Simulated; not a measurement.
# CaC2 (C2/m): the host for defect calculations

Aim: the runs on the perfect crystal CaC2 (C2/m) that a defect calculation needs first.

Method: plane-wave PAW DFT, PBEsol; single point of the host's primitive cell on a dense mesh, in the first sound run; inputs show where later runs differ.

## Step 1: The starting structure

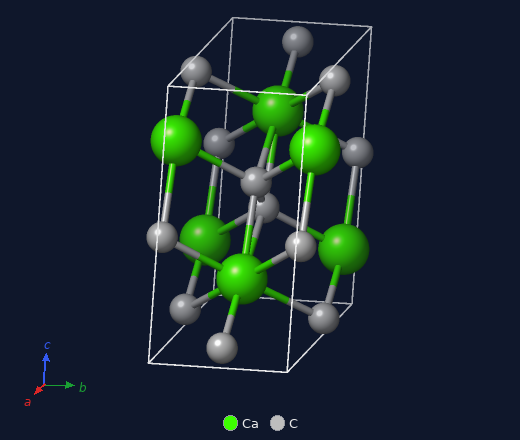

Start, viewed slightly off an axis; calcium green, carbon light grey. This picture shows the conventional cell, with its axes. Some periodic images of atoms are drawn too.

## Step 2: Primitive cell on a dense mesh

A dense mesh gives the host's converged energy, against which the supercell's sampling is tested.

dense/input.yaml reads:

```yaml
crystal:
  lattice:
    - [3.5354042139, -1.8888278909, 0.001531134]
    - [3.5354042139, 1.8888278909, 0.001531134]
    - [-2.134912464, 0.0, 7.0281280604]
  atoms:
    - { symbol: Ca, position: [0.7992875484, 0.7992875484, 0.7533820612] }
    - { symbol: Ca, position: [0.2007124516, 0.2007124516, 0.2466179388] }
    - { symbol: C, position: [0.0802550181, 0.0802550181, 0.5653837731] }
    - { symbol: C, position: [0.9197449819, 0.9197449819, 0.4346162269] }
    - { symbol: C, position: [0.4508750208, 0.4508750208, 0.058982712] }
    - { symbol: C, position: [0.5491249792, 0.5491249792, 0.941017288] }
basis:
  ecutwfc: 420
  xc_grid: 2
hamiltonian:
  xc: pbesol
kpoints:
  mp_grid: { grid: [8, 8, 4] }
scf:
  occupations: { method: fermi_dirac, width: 0.01 }
  max_iter: 80
```

On the command line:

```sh
$ dft run input.yaml --threads 4 --pin off --max-ram 7536MiB --backend cpu --events-out ev --progress --plain --runs-dir out
```

Numbers of over 12 decimals in the logs are rounded to 6 here.

Output:

```text
Engine: dft, x86_64-unknown-linux-gnu
Pseudopotentials: kind: paw
Pseudopotential: Ca, paw, valence charge 10, recommended cutoff 420 eV (normal), Ca.paw
Pseudopotential: C, paw, valence charge 4, recommended cutoff 420 eV (normal), C.paw
Functional definition: PBEsol
  exchange = pbesol_x
  correlation = pbesol_c
Crystal: 6 atoms, lattice volume = 93.877 Å³
Basis set: ecut = 420 eV, 1837 PW (Γ), exchange–correlation on 54×54×100 points (8 copies of the dense FFT grid, shifted against one another)
Bands: 24, of which v1, the nominal top of the filled ones, is band 18 counted from 1 (17 counted from 0)
Symmetry: 4 space group operations
Space group: C2/m (ITA 12), of the structure as read, at distance tolerance 4.5e-5 Å
k-points: 78 of 256
Non-local potential: Ca, projectors of the file, l = 0: 3, l = 1: 2, l = 2: 2
Non-local potential: C, projectors of the file, l = 0: 2, l = 1: 2, l = 2: 1
PAW form: soft (Blöchl's): semilocal exchange-correlation on the pseudo side does not see the compensation charge
PAW frozen core: Ca, regenerated for the run's functional, and the local potential with it (the file was generated under x = pbe(κ = 0.804, μ = 0.219515), c = pbe(β = 0.066725))
PAW frozen core: C, regenerated for the run's functional, and the local potential with it (the file was generated under x = pbe(κ = 0.804, μ = 0.219515), c = pbe(β = 0.066725))
PAW one-centre angular grid: Ca, 110 points (default); XC on 64 Gauss nodes
PAW one-centre angular grid: C, 110 points (default); XC on 64 Gauss nodes
Initial density: superposition of atomic densities (neutral atoms: chi_scale 0, normalization atom), corrected by the library's trained network
Initial wavefunctions: pseudopotential atomic-orbital guess
Functional: x = pbesol(κ = 0.804, μ = 0.123457), c = pbesol(β = 0.046)
SCF iter   1: F=—  HF=-4573.822370 eV  |F-HF|=—  |Δ(HF+E_count)|=         —  Δρ=6.30e-3  dr2=4.42e-2  ethr=1.77e-3  ⟨swp⟩=9.2  Hψ=11082  notcnv=0
preconditioner: auto → Resta (q_TF=auto, 2.325 Å⁻¹)  ε∞=3.2  [insulator: Δε(μ)=1.977 eV  Ē_g=14.762 eV  σ=0.010 eV  W_gap=1.00  n_scr=24 (ndim 8)  ℏωp=21.7 eV  f_vac=0.000  D(μ)=0.00/eV (n_scr^D=0)  ε∞_Penn≈3.2]
SCF iter   2: F=—  HF=-4573.812339 eV  |F-HF|=—  |Δ(HF+E_count)|=   1.00e-2  Δρ=2.36e-3  dr2=5.90e-3  ethr=1.23e-4  ⟨swp⟩=2.0  Hψ=3417  notcnv=0  defer=130
SCF iter   3: F=—  HF=-4573.811983 eV  |F-HF|=—  |Δ(HF+E_count)|=   3.56e-4  Δρ=5.72e-4  dr2=3.02e-4  ethr=1.64e-5  ⟨swp⟩=2.0  Hψ=2730  notcnv=0  defer=52
automatic band count: iteration 3 solves 23 bands in place of 24: the levels show a gap, and the empty bands left out lie too high to hold charge; the band table lists the bands solved (type scf.n_extra_bands for more)
SCF iter   4: F=—  HF=-4573.812100 eV  |F-HF|=—  |Δ(HF+E_count)|=   1.17e-4  Δρ=1.01e-4  dr2=1.32e-5  ethr=8.39e-7  ⟨swp⟩=3.0  Hψ=3256  notcnv=0  defer=52
SCF iter   5: F=—  HF=-4573.812102 eV  |F-HF|=—  |Δ(HF+E_count)|=   2.07e-6  Δρ=3.09e-5  dr2=1.01e-6  ethr=3.68e-8  ⟨swp⟩=2.0  Hψ=2443  notcnv=0  defer=52
SCF iter   6: F=—  HF=-4573.812102 eV  |F-HF|=—  |Δ(HF+E_count)|=   2.38e-7  Δρ=9.36e-6  dr2=1.01e-7  ethr=2.78e-10  ⟨swp⟩=3.0  Hψ=4134  notcnv=0
SCF iter   7: F=-4573.812102 eV  HF=-4573.812102 eV  |F-HF|=1.77e-9  |Δ(HF+E_count)|=   3.02e-8  Δρ=2.44e-6  dr2=6.73e-9  ethr=2.78e-10  ⟨swp⟩=2.0  Hψ=3478  notcnv=0
SCF 1 converged in 7 iterations: F = -4573.812102 eV  dr2 = 6.73e-9
  greatest PAW one-centre occupation: 0.996 electrons in one spin orbital (limit 2), on the Ca atom at site 1 (counted from 0), in its partial waves of l = 0
SCF converged after 7 iterations
Free energy (F): -4573.812102 eV
Harris-Foulkes:  -4573.812102 eV  (|F-HF|=1.77e-9)
Internal energy: -4573.812102 eV  (E = F + TS)
E sigma→0 (E₀):  -4573.812102 eV
Fermi energy:    5.529857 eV
--- Per-component energies (eV) ---
  E_band       = -296.534397
  E_kinetic    = 901.450221
  E_local      = -1904.681038  (includes V_loc(G=0)·N_el)
  E_nonlocal   = 241.697673
  E_hartree    = 596.489764
  E_xc         = -459.075297
  E_vxc        = -573.243332  (∫ρ·V_xc dr)
  E_paw        = -2053.446313  (= ΣΔE_a)
  E_vpaw       = -154.737252  (= ΣTr[D̂ρ^β])
  E_aug_tail   = 0.000015  (compensation charges beyond the density's cutoff)
  E_ewald      = -1896.569120
  E_core_change = 0.321991  (= ΣΔE_core)
  E_smearing   = -0.000000  (= −TS)
  E_closure    = -0.000000  (closes the sum)
  Σ components = -4573.812102   (vs F -4573.812102, Δ=0.00e0)
```

The job ended after 0.72 s (4 threads of AMD EPYC 9R45, shared host; peak memory 0.47 GiB).

## Step 3: Self-consistent run

This step: plane-wave PAW DFT, PBEsol; single point of the defect-free supercell, a test of its k-points.

System of this step: CaC2 (C2/m). The cell holds 48 atoms: 16 Ca and 32 C. Cell: a = 12.181 Å, b = 9.385 Å, c = 12.181 Å, α = 99.2°, β = 143.9°, γ = 95.2°.

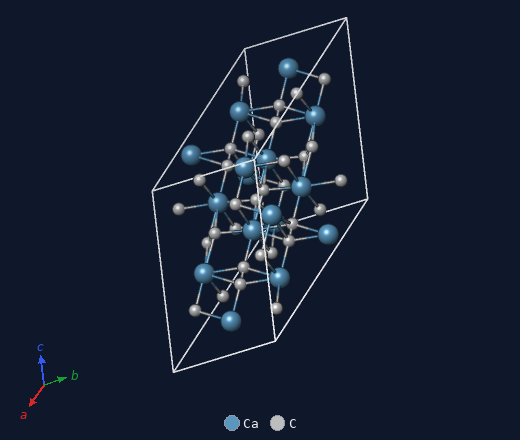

The cell of this step (calcium blue, carbon light grey).

pristine.sampling/input.yaml reads:

```yaml
crystal:
  lattice:
    - [-9.2057208918, 3.7776557817, 7.0250657923]
    - [4.9358959638, -3.7776557817, 7.0311903284]
    - [9.2057208918, 3.7776557817, -7.0250657923]
  atoms:
    - { symbol: Ca, position: [0.1266910306, 0.0263348048, 0.3996437742] }
    - { symbol: Ca, position: [0.1266910306, 0.5263348048, 0.8996437742] }
    - { symbol: Ca, position: [0.3766910306, 0.2763348048, 0.8996437742] }
    - { symbol: Ca, position: [0.3766910306, 0.7763348048, 0.3996437742] }
    - { symbol: Ca, position: [0.6266910306, 0.0263348048, 0.8996437742] }
    - { symbol: Ca, position: [0.6266910306, 0.5263348048, 0.3996437742] }
    - { symbol: Ca, position: [0.8766910306, 0.2763348048, 0.3996437742] }
    - { symbol: Ca, position: [0.8766910306, 0.7763348048, 0.8996437742] }
    - { symbol: Ca, position: [0.1233089694, 0.2236651952, 0.1003562258] }
    - { symbol: Ca, position: [0.1233089694, 0.7236651952, 0.6003562258] }
    - { symbol: Ca, position: [0.3733089694, 0.4736651952, 0.6003562258] }
    - { symbol: Ca, position: [0.3733089694, 0.9736651952, 0.1003562258] }
    - { symbol: Ca, position: [0.6233089694, 0.2236651952, 0.6003562258] }
    - { symbol: Ca, position: [0.6233089694, 0.7236651952, 0.1003562258] }
    - { symbol: Ca, position: [0.8733089694, 0.4736651952, 0.1003562258] }
    - { symbol: Ca, position: [0.8733089694, 0.9736651952, 0.6003562258] }
    - { symbol: C, position: [0.0326918865, 0.0728193956, 0.540127509] }
    - { symbol: C, position: [0.0326918865, 0.5728193956, 0.040127509] }
    - { symbol: C, position: [0.2826918865, 0.3228193956, 0.040127509] }
    - { symbol: C, position: [0.2826918865, 0.8228193956, 0.540127509] }
    - { symbol: C, position: [0.5326918865, 0.0728193956, 0.040127509] }
    - { symbol: C, position: [0.5326918865, 0.5728193956, 0.540127509] }
    - { symbol: C, position: [0.7826918865, 0.3228193956, 0.540127509] }
    - { symbol: C, position: [0.7826918865, 0.8228193956, 0.040127509] }
    - { symbol: C, position: [0.2173081135, 0.1771806044, 0.959872491] }
    - { symbol: C, position: [0.2173081135, 0.6771806044, 0.459872491] }
    - { symbol: C, position: [0.4673081135, 0.4271806044, 0.459872491] }
    - { symbol: C, position: [0.4673081135, 0.9271806044, 0.959872491] }
    - { symbol: C, position: [0.7173081135, 0.1771806044, 0.459872491] }
    - { symbol: C, position: [0.7173081135, 0.6771806044, 0.959872491] }
    - { symbol: C, position: [0.9673081135, 0.4271806044, 0.959872491] }
    - { symbol: C, position: [0.9673081135, 0.9271806044, 0.459872491] }
    - { symbol: C, position: [0.029491356, 0.2549288664, 0.2254375104] }
    - { symbol: C, position: [0.029491356, 0.7549288664, 0.7254375104] }
    - { symbol: C, position: [0.279491356, 0.0049288664, 0.2254375104] }
    - { symbol: C, position: [0.279491356, 0.5049288664, 0.7254375104] }
    - { symbol: C, position: [0.529491356, 0.2549288664, 0.7254375104] }
    - { symbol: C, position: [0.529491356, 0.7549288664, 0.2254375104] }
    - { symbol: C, position: [0.779491356, 0.0049288664, 0.7254375104] }
    - { symbol: C, position: [0.779491356, 0.5049288664, 0.2254375104] }
    - { symbol: C, position: [0.220508644, 0.4950711336, 0.7745624896] }
    - { symbol: C, position: [0.220508644, 0.9950711336, 0.2745624896] }
    - { symbol: C, position: [0.470508644, 0.2450711336, 0.7745624896] }
    - { symbol: C, position: [0.470508644, 0.7450711336, 0.2745624896] }
    - { symbol: C, position: [0.720508644, 0.4950711336, 0.2745624896] }
    - { symbol: C, position: [0.720508644, 0.9950711336, 0.7745624896] }
    - { symbol: C, position: [0.970508644, 0.2450711336, 0.2745624896] }
    - { symbol: C, position: [0.970508644, 0.7450711336, 0.7745624896] }
basis:
  ecutwfc: 420
  xc_grid: 2
hamiltonian:
  xc: pbesol
kpoints:
  mp_grid: { grid: [1, 1, 1] }
scf:
  occupations: { method: fermi_dirac, width: 0.01 }
  max_iter: 80
```

Output:

```text
[...]
Crystal: 48 atoms, lattice volume = 751.014 Å³
Basis set: ecut = 420 eV, 14701 PW (Γ), exchange–correlation on 180×128×180 points (8 copies of the dense FFT grid, shifted against one another)
Bands: 192, of which v1, the nominal top of the filled ones, is band 144 counted from 1 (143 counted from 0)
Symmetry: 32 space group operations
[...]
k-points: 1
[...]
SCF iter   1: F=—  HF=-36590.134950 eV  |F-HF|=—  |Δ(HF+E_count)|=         —  Δρ=6.39e-3  dr2=3.16e-1  ethr=1.77e-3  ⟨swp⟩=6.0  Hψ=763  notcnv=0  defer=16
[...]
SCF iter   7: F=-36590.065355 eV  HF=-36590.065355 eV  |F-HF|=1.34e-8  |Δ(HF+E_count)|=   2.63e-7  Δρ=2.31e-6  dr2=4.58e-8  ethr=2.61e-10  ⟨swp⟩=3.0  Hψ=299  notcnv=0
SCF 1 converged in 7 iterations: F = -36590.065355 eV  dr2 = 4.58e-8
[...]
SCF converged after 7 iterations
Free energy (F): -36590.065355 eV
[...]
Internal energy: -36590.065355 eV  (E = F + TS)
E sigma→0 (E₀):  -36590.065355 eV
Fermi energy:    5.933146 eV
[...]
```

Run time: 1.1 s. Hardware: 4 threads; peak memory 0.95 GiB; 3.8 s of CPU time.

Numbers from this step:

| Property | Result |
| --- | --- |
| energy over dense mesh | 0.008989 eV/atom |

## Step 4: Defect free supercell relaxed from its symmetric sites

This cell, the one that will hold the defects, is built from the relaxed host. Its coarser k-points can move the atoms a little, so it is relaxed from the symmetric sites, as the reference for the test of stability.

This step: plane-wave PAW DFT, PBEsol; relaxation of the defect-free supercell from its symmetric sites.

pristine.symmetric/input.yaml, as its differences from pristine.sampling/input.yaml of step 3:

```diff
@@ -64 +64,12 @@
   max_iter: 80
+output:
+  forces: true
+relax:
+  f_tol: 0.01
+  max_steps: 60
+  escape_saddle: false
+checkpoint:
+  write: "../pristine.symmetric.run"
+  compress: false
+  write_wavefunctions: false
+  write_every: 100000
```

Output:

```text
[... repeated set-up lines and file paths are left out, and long positions are rounded to six places ...]
[...]
Crystal: 48 atoms, lattice volume = 751.014 Å³
Basis set: ecut = 420 eV, 14701 PW (Γ), exchange–correlation on 180×128×180 points (8 copies of the dense FFT grid, shifted against one another)
Bands: 192, of which v1, the nominal top of the filled ones, is band 144 counted from 1 (143 counted from 0)
Symmetry: 32 space group operations
[...]
k-points: 1
[...]
SCF iter   1: F=—  HF=-36590.134949 eV  |F-HF|=—  |Δ(HF+E_count)|=         —  Δρ=6.39e-3  dr2=3.16e-1  ethr=1.77e-3  ⟨swp⟩=6.0  Hψ=763  notcnv=0  defer=16
[...]
SCF iter   6: F=-36590.065355 eV  HF=-36590.065355 eV  |F-HF|=5.28e-8  |Δ(HF+E_count)|=   1.02e-6  Δρ=1.05e-5  dr2=1.03e-6  ethr=8.68e-10  ⟨swp⟩=4.0  Hψ=548  notcnv=0
SCF 1 converged in 6 iterations: F = -36590.065355 eV  dr2 = 1.03e-6
[...]
relax step   1: F+E_penalty+E_count = -36590.06535484 eV  Δ(F+E_penalty+E_count) = +0.000e0 eV  max|allowed force component| = 3.867e-2 eV/Å  Δτ_max = 0.0000 Å  (6 SCF iters, dr2 threshold 2.50e-6 eV, accepted)
[... the SCF cycles and remarks between the steps are left out from here to the last step ...]
relax step   2: F+E_penalty+E_count = -36590.06264363 eV  Δ(F+E_penalty+E_count) = +2.711e-3 eV  max|allowed force component| = 7.523e-2 eV/Å  Δτ_max = 0.0150 Å  (6 SCF iters, rejected (line search))
SCF iter   1: F=—  HF=-36590.068637 eV  |F-HF|=—  |Δ(HF+E_count)|=         —  Δρ=7.15e-4  dr2=2.98e-3  ethr=1.17e-5  ⟨swp⟩=5.0  Hψ=388  notcnv=0  defer=43
[...]
SCF iter   6: F=-36590.067911 eV  HF=-36590.067911 eV  |F-HF|=2.57e-9  |Δ(HF+E_count)|=   3.41e-8  Δρ=7.89e-7  dr2=4.77e-9  ethr=3.47e-11  ⟨swp⟩=4.0  Hψ=518  notcnv=0
SCF 3 converged in 6 iterations: F = -36590.067911 eV  dr2 = 4.77e-9
relax step   3: F+E_penalty+E_count = -36590.06791148 eV  Δ(F+E_penalty+E_count) = -2.557e-3 eV  max|allowed force component| = 6.887e-3 eV/Å  Δτ_max = 0.0071 Å  (6 SCF iters, accepted)
SCF converged after 6 iterations
Free energy (F): -36590.067911 eV
[...]
Internal energy: -36590.067911 eV  (E = F + TS)
E sigma→0 (E₀):  -36590.067911 eV
Fermi energy:    5.932544 eV
[...]
--- Forces (eV/Å), atoms counted from 1 ---
  atom   1  Ca     0.00403855    -0.00000000    -0.00268490
  atom   2  Ca     0.00403855    -0.00000000    -0.00268490
  atom   3  Ca     0.00403855    -0.00000000    -0.00268490
  atom   4  Ca     0.00403855    -0.00000000    -0.00268490
  atom   5  Ca     0.00403855    -0.00000000    -0.00268490
  atom   6  Ca     0.00403855    -0.00000000    -0.00268490
  atom   7  Ca     0.00403855    -0.00000000    -0.00268490
  atom   8  Ca     0.00403855    -0.00000000    -0.00268490
  atom   9  Ca    -0.00403855     0.00000000     0.00268490
  atom  10  Ca    -0.00403855     0.00000000     0.00268490
  atom  11  Ca    -0.00403855     0.00000000     0.00268490
  atom  12  Ca    -0.00403855     0.00000000     0.00268490
  atom  13  Ca    -0.00403855     0.00000000     0.00268490
  atom  14  Ca    -0.00403855     0.00000000     0.00268490
  atom  15  Ca    -0.00403855     0.00000000     0.00268490
  atom  16  Ca    -0.00403855     0.00000000     0.00268490
  atom  17  C     -0.00308560     0.00000000     0.00100723
  atom  18  C     -0.00308560     0.00000000     0.00100723
  atom  19  C     -0.00308560     0.00000000     0.00100723
  atom  20  C     -0.00308560     0.00000000     0.00100723
  atom  21  C     -0.00308560     0.00000000     0.00100723
  atom  22  C     -0.00308560     0.00000000     0.00100723
  atom  23  C     -0.00308560     0.00000000     0.00100723
  atom  24  C     -0.00308560     0.00000000     0.00100723
  atom  25  C      0.00308560    -0.00000000    -0.00100723
  atom  26  C      0.00308560    -0.00000000    -0.00100723
  atom  27  C      0.00308560    -0.00000000    -0.00100723
  atom  28  C      0.00308560    -0.00000000    -0.00100723
  atom  29  C      0.00308560    -0.00000000    -0.00100723
  atom  30  C      0.00308560    -0.00000000    -0.00100723
  atom  31  C      0.00308560    -0.00000000    -0.00100723
  atom  32  C      0.00308560    -0.00000000    -0.00100723
  atom  33  C      0.00687790    -0.00000000    -0.00688697
  atom  34  C      0.00687790    -0.00000000    -0.00688697
  atom  35  C      0.00687790    -0.00000000    -0.00688697
  atom  36  C      0.00687790    -0.00000000    -0.00688697
  atom  37  C      0.00687790    -0.00000000    -0.00688697
  atom  38  C      0.00687790    -0.00000000    -0.00688697
  atom  39  C      0.00687790    -0.00000000    -0.00688697
  atom  40  C      0.00687790    -0.00000000    -0.00688697
  atom  41  C     -0.00687790     0.00000000     0.00688697
  atom  42  C     -0.00687790     0.00000000     0.00688697
  atom  43  C     -0.00687790     0.00000000     0.00688697
  atom  44  C     -0.00687790     0.00000000     0.00688697
  atom  45  C     -0.00687790     0.00000000     0.00688697
  atom  46  C     -0.00687790     0.00000000     0.00688697
  atom  47  C     -0.00687790     0.00000000     0.00688697
  atom  48  C     -0.00687790     0.00000000     0.00688697
  max |Σ_I F_I| component: 9.54e-18 eV/Å
--- Relaxed structure (3 steps of the walk, 2 accepted, 0 SCFs on fresh bases) ---
  F+E_penalty+E_count = -36590.06791148 eV   max|allowed force component| = 6.887e-3 eV/Å
  atoms:
    - { symbol: Ca, position: [0.126999, 0.027134, 0.400135] }
    - { symbol: Ca, position: [0.126999, 0.527134, 0.900135] }
    - { symbol: Ca, position: [0.376999, 0.277134, 0.900135] }
    - { symbol: Ca, position: [0.376999, 0.777134, 0.400135] }
    - { symbol: Ca, position: [0.626999, 0.027134, 0.900135] }
    - { symbol: Ca, position: [0.626999, 0.527134, 0.400135] }
    - { symbol: Ca, position: [0.876999, 0.277134, 0.400135] }
    - { symbol: Ca, position: [0.876999, 0.777134, 0.900135] }
    - { symbol: Ca, position: [0.123001, 0.222866, 0.099865] }
    - { symbol: Ca, position: [0.123001, 0.722866, 0.599865] }
    - { symbol: Ca, position: [0.373001, 0.472866, 0.599865] }
    - { symbol: Ca, position: [0.373001, 0.972866, 0.099865] }
    - { symbol: Ca, position: [0.623001, 0.222866, 0.599865] }
    - { symbol: Ca, position: [0.623001, 0.722866, 0.099865] }
    - { symbol: Ca, position: [0.873001, 0.472866, 0.099865] }
    - { symbol: Ca, position: [0.873001, 0.972866, 0.599865] }
    - { symbol: C, position: [0.032692, 0.072822, 0.540130] }
    - { symbol: C, position: [0.032692, 0.572822, 0.040130] }
    - { symbol: C, position: [0.282692, 0.322822, 0.040130] }
    - { symbol: C, position: [0.282692, 0.822822, 0.540130] }
    - { symbol: C, position: [0.532692, 0.072822, 0.040130] }
    - { symbol: C, position: [0.532692, 0.572822, 0.540130] }
    - { symbol: C, position: [0.782692, 0.322822, 0.540130] }
    - { symbol: C, position: [0.782692, 0.822822, 0.040130] }
    - { symbol: C, position: [0.217308, 0.177178, 0.959870] }
    - { symbol: C, position: [0.217308, 0.677178, 0.459870] }
    - { symbol: C, position: [0.467308, 0.427178, 0.459870] }
    - { symbol: C, position: [0.467308, 0.927178, 0.959870] }
    - { symbol: C, position: [0.717308, 0.177178, 0.459870] }
    - { symbol: C, position: [0.717308, 0.677178, 0.959870] }
    - { symbol: C, position: [0.967308, 0.427178, 0.959870] }
    - { symbol: C, position: [0.967308, 0.927178, 0.459870] }
    - { symbol: C, position: [0.029297, 0.254529, 0.225232] }
    - { symbol: C, position: [0.029297, 0.754529, 0.725232] }
    - { symbol: C, position: [0.279297, 0.004529, 0.225232] }
    - { symbol: C, position: [0.279297, 0.504529, 0.725232] }
    - { symbol: C, position: [0.529297, 0.254529, 0.725232] }
    - { symbol: C, position: [0.529297, 0.754529, 0.225232] }
    - { symbol: C, position: [0.779297, 0.004529, 0.725232] }
    - { symbol: C, position: [0.779297, 0.504529, 0.225232] }
    - { symbol: C, position: [0.220703, 0.495471, 0.774768] }
    - { symbol: C, position: [0.220703, 0.995471, 0.274768] }
    - { symbol: C, position: [0.470703, 0.245471, 0.774768] }
    - { symbol: C, position: [0.470703, 0.745471, 0.274768] }
    - { symbol: C, position: [0.720703, 0.495471, 0.274768] }
    - { symbol: C, position: [0.720703, 0.995471, 0.774768] }
    - { symbol: C, position: [0.970703, 0.245471, 0.274768] }
    - { symbol: C, position: [0.970703, 0.745471, 0.774768] }
```

Wall time 3.3 s (4 threads); peak memory 0.97 GiB.

The steps of the relaxation:

| step | energy less that of the first step (eV) | largest force component (eV/Å) |
| --- | --- | --- |
| 1 | 0.0000 | 0.0387 |
| 2 | 0.0027 | 0.0752 |
| 3 | -0.0026 | 0.0069 |

Relaxation step 2 was tried and not accepted.

Forces are held to the 32 operations that the run works with; a distortion that breaks them can't arise in this run.

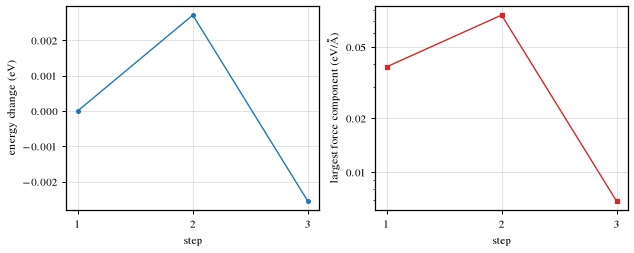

Energy and largest force along the relaxation.

(Continued in part 2 of 2.)

[Logs are printed without paths, hosts, clocks, repeated set-up lines and the standing remarks that a program may print on its own settings, such as how far it seeks lower states.]

[Hosts, paths, dates, database ids (printed as entryN), source tags and the programs' standing remarks are cut or masked in the printed files.]

[Runs of the host that timed out are not shown.]

[For some hosts the program warned that the k-mesh of the response run may be too coarse for force constants and the static dielectric constant; such warnings are not always shown.]
